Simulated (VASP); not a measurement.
# Atoms in CoO

CoO in the trigonal space group R3̄m, a = 2.694 Å and c = 7.963 Å. Cell and atoms were relaxed with LDA in VASP.

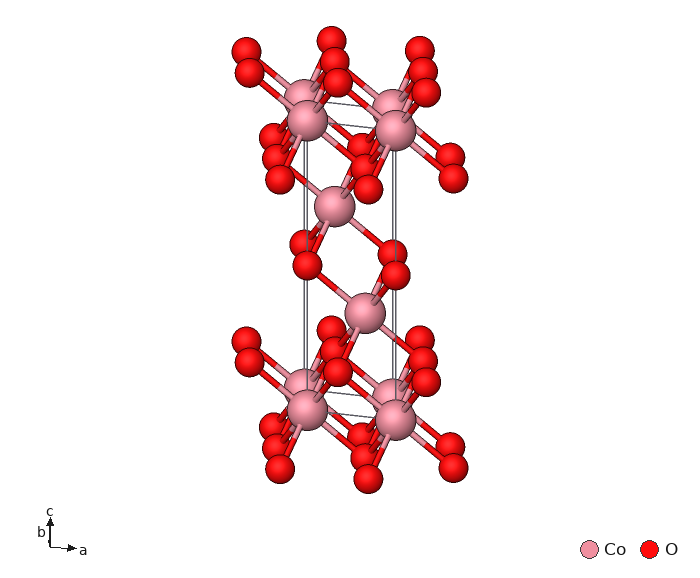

The frame is the conventional cell. Atoms beyond the cell are drawn where they complete the neighbours of those inside.

Around each Co lie six O, at the corners of a distorted octahedron, 2.04 Å away. The CoO₆ octahedra share edges and corners with one another. Each O is bound to six Co. Taken together, the bonds run through the whole crystal in three dimensions.

With 3 formula units in a cell of 50.0 Å³ the density is 7.46 g/cm³.

Measured cost: 2.6 min on 8 MPI ranks of AMD EPYC 7R43 (Zen 3), shared host (VASP, cell relaxation, LDA, spin-polarised, CoO, 4 atoms, k-mesh 14×14×14, cutoff 520 eV).
